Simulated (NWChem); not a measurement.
**M06-2X/6-31G(d) (spherical functions) run of C4H4O (furan)**

Aim: the vertical ionisation energy of C4H4O (furan) at M06-2X/6-31G* (spherical functions), from 2 runs. 

Program for the calculation: NWChem 7.3.0.

**What was measured.**

From NIST CCCBDB, for the gas: dipole moment 0.66 D.

The runs below are set against these values where they give the same quantity.

### Step 1. The structure to begin with

C4H4O has 9 atoms, charge 0, and is taken as a singlet. As SMILES, `c1ccoc1`. Geometry: relaxed at PBE0-D4/def2-TZVP.

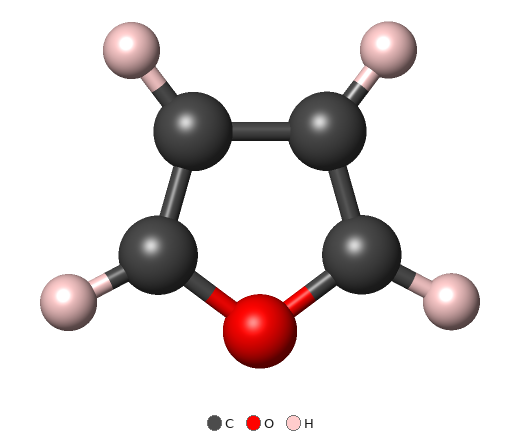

The structure, seen from a chosen angle (carbon dark grey, oxygen red, hydrogen pink).

### Step 2. A single-point energy at M06-2X/6-31G(d) (spherical functions)

input.nw reads:

```
start input
memory stack 880 mb heap 220 mb global 1100 mb
charge 0

geometry noautosym nocenter noautoz
  C      0.281100     0.977400    -0.084000
  C      0.817600    -0.248800    -0.579600
  C     -0.000500    -1.224800    -0.122600
  O     -1.001000    -0.697400     0.616400
  C     -0.817300     0.641100     0.630900
  H      0.663600     1.973100    -0.240900
  H      1.694300    -0.382300    -1.192800
  H     -0.006600    -2.296600    -0.230700
  H     -1.542600     1.212000     1.186300
end

basis spherical bse
  C library 6-31G*
  O library 6-31G*
  H library 6-31G*
end

dft
  xc m06-2x
  grid fine
  convergence energy 1e-08
  maxiter 100
  mulliken
  noprint "final vectors analysis"
end

task dft energy
```

Run with:

```
$ nwchem input.nw > input.out
```

Standard output:

```text
[...]
          Wavefunction type:  closed shell.
          No. of atoms     :     9
          No. of electrons :    36
[...]
          Charge           :     0
          Spin multiplicity:     1
[...]
          AO basis - number of functions:    78
[...]
              XC Information
              --------------
                       M06-2X Method XC Functional
                     Hartree-Fock (Exact) Exchange  0.540
                        M06-2X Exchange Functional  1.000
                      M06-2X Correlation Potential  1.000
[...]
 d= 0,ls=0.0,diis     1   -229.8705404056 -3.92D+02  7.08D-03  3.49D-01     1.6
[...]
 d= 0,ls=0.0,diis    10   -229.9201454421 -6.67D-09  1.47D-06  5.57D-09    12.8
         Total DFT energy =     -229.920145442078
      One electron energy =     -631.050478707182
           Coulomb energy =      271.048071813763
    Exchange-Corr. energy =      -31.709394161349
 Nuclear repulsion energy =      161.791655612691
[...]
      Total Density - Mulliken Population Analysis
     ---------------------------------------------
    Atom       Charge   Shell Charges
 -----------   ------   -------------------------------------------------------
    1 C    6     6.21   2.00  0.68  2.08  0.50  0.92  0.03
    2 C    6     6.21   2.00  0.68  2.08  0.50  0.92  0.03
    3 C    6     5.94   2.00  0.68  2.01  0.45  0.74  0.06
    4 O    8     8.42   2.00  0.91  2.90  0.93  1.64  0.04
    5 C    6     5.94   2.00  0.68  2.01  0.45  0.74  0.06
    6 H    1     0.83   0.52  0.30
    7 H    1     0.83   0.52  0.30
    8 H    1     0.81   0.53  0.29
    9 H    1     0.81   0.53  0.29
[...]
```

Run time: 14 s. Hardware: 1 thread of Intel Xeon 6975P-C (Granite Rapids), shared host; peak memory 0.11 GiB.

### Step 3. The doublet cation at the same level

nw.nw reads:

```
start nw
title "C4H4O M06-2X"
memory total 2200 mb
charge 1
geometry units angstrom noautosym nocenter noautoz
   C        0.281100       0.977400      -0.084000
   C        0.817600      -0.248800      -0.579600
   C       -0.000500      -1.224800      -0.122600
   O       -1.001000      -0.697400       0.616400
   C       -0.817300       0.641100       0.630900
   H        0.663600       1.973100      -0.240900
   H        1.694300      -0.382300      -1.192800
   H       -0.006600      -2.296600      -0.230700
   H       -1.542600       1.212000       1.186300
end
basis spherical bse
   * library 6-31G*
end
dft
   xc m06-2x
   mult 2
   grid fine
   convergence energy 1e-08
   iterations 100
   mulliken
   print low
end
task dft energy
```

Run with:

```
$ nwchem nw.nw > nw.out
```

Standard output:

```text
[...]
 d= 0,ls=0.0,diis     1   -229.4961896899 -3.91D+02  5.76D-03  2.24D-01     2.2
[...]
 d= 0,ls=0.0,diis    11   -229.5936959505 -6.37D-09  3.05D-07  7.41D-10    21.7
[...]
         Total DFT energy =     -229.593695950531
      One electron energy =     -621.424304831436
           Coulomb energy =      261.429700923203
    Exchange-Corr. energy =      -31.390747654989
 Nuclear repulsion energy =      161.791655612691
[...]
      Total Density - Mulliken Population Analysis
     ---------------------------------------------
    Atom       Charge   Shell Charges
 -----------   ------   -------------------------------------------------------
    1 C    6     6.17   2.00  0.70  2.06  0.54  0.84  0.03
    2 C    6     6.17   2.00  0.70  2.06  0.54  0.84  0.03
    3 C    6     5.78   2.00  0.73  1.94  0.46  0.58  0.07
    4 O    8     8.37   2.00  0.92  2.90  0.94  1.58  0.04
    5 C    6     5.78   2.00  0.73  1.94  0.46  0.58  0.07
    6 H    1     0.69   0.51  0.19
    7 H    1     0.69   0.51  0.19
    8 H    1     0.67   0.51  0.17
    9 H    1     0.67   0.51  0.17
[...]
      <S2> =      0.7644 (Exact =     0.7500)
[...]
```

Wall time 23 s (1 thread of Intel Xeon 6975P-C (Granite Rapids), shared host); peak memory 0.12 GiB.

### Step 4. What came out

Level: M06-2X/6-31G* (spherical functions).

| quantity | value |
| --- | --- |
| singlet C4H4O: total energy | -229.92015 Eh |
| singlet C4H4O: dipole moment | 0.60 D |
| doublet cation: total energy | -229.59370 Eh |
| doublet cation: ⟨S²⟩ | 0.764 |
| vertical ionisation energy (to the doublet cation) | 8.883 eV |

**Reading.** Removing an electron at fixed nuclei costs 8.88 eV (205 kcal/mol). Mulliken charges (singlet C4H4O) run from -0.42 on O4 to +0.19 on H8; they depend strongly on the basis. At M06-2X/6-31G*: The measured dipole moment is 0.66 D (NIST CCCBDB); the computed value is 0.06 D (10 %) too low. Mulliken charges (doublet cation) run from -0.37 on O4 to +0.33 on H8.
